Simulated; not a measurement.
# MoSe₂ and WSe₂ side by side

MoSe₂ and WSe₂ in single layers of one structure, both from a PBEsol calculation by the program. They differ in one element alone, Mo and W, which stand in one column of the periodic table. Each panel has its zero at its own valence-band top.

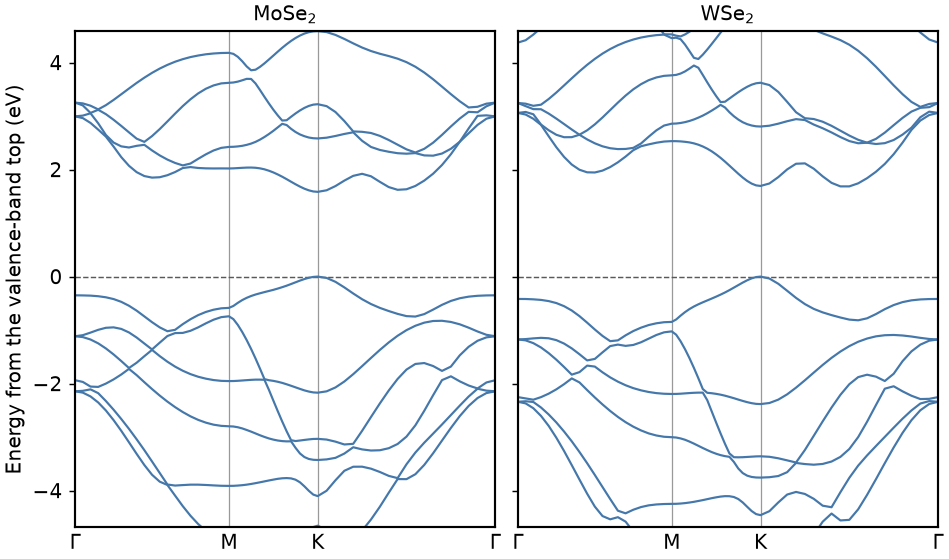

| compound | a (Å) | gap on the path (eV) | kind | valence top | conduction bottom |
| --- | --- | --- | --- | --- | --- |
| MoSe₂ | 3.27 | 1.58 | direct | K | K |
| WSe₂ | 3.27 | 1.69 | nearly direct | K | between K and Γ (about 45 % of the way from K) |

From MoSe₂ to WSe₂ the gap rises, from 1.58 to 1.69 eV. MoSe₂ is direct and WSe₂ is nearly direct. Spin–orbit coupling is left out, which matters most for the heaviest of them.

Measured cost of the runs behind these results (SCF, optical response and bands, PBEsol, 3 atoms, k-mesh 9×9×1, dense mesh 21×21×1), on shared hosts:

| formula | cutoff | hardware | wall time |
| --- | --- | --- | --- |
| MoSe2 | 300 eV | 4 threads of Arm Neoverse V1 | 33 s |
| WSe2 | 420 eV | 4 threads of AMD EPYC (Zen 3) | 76 s |
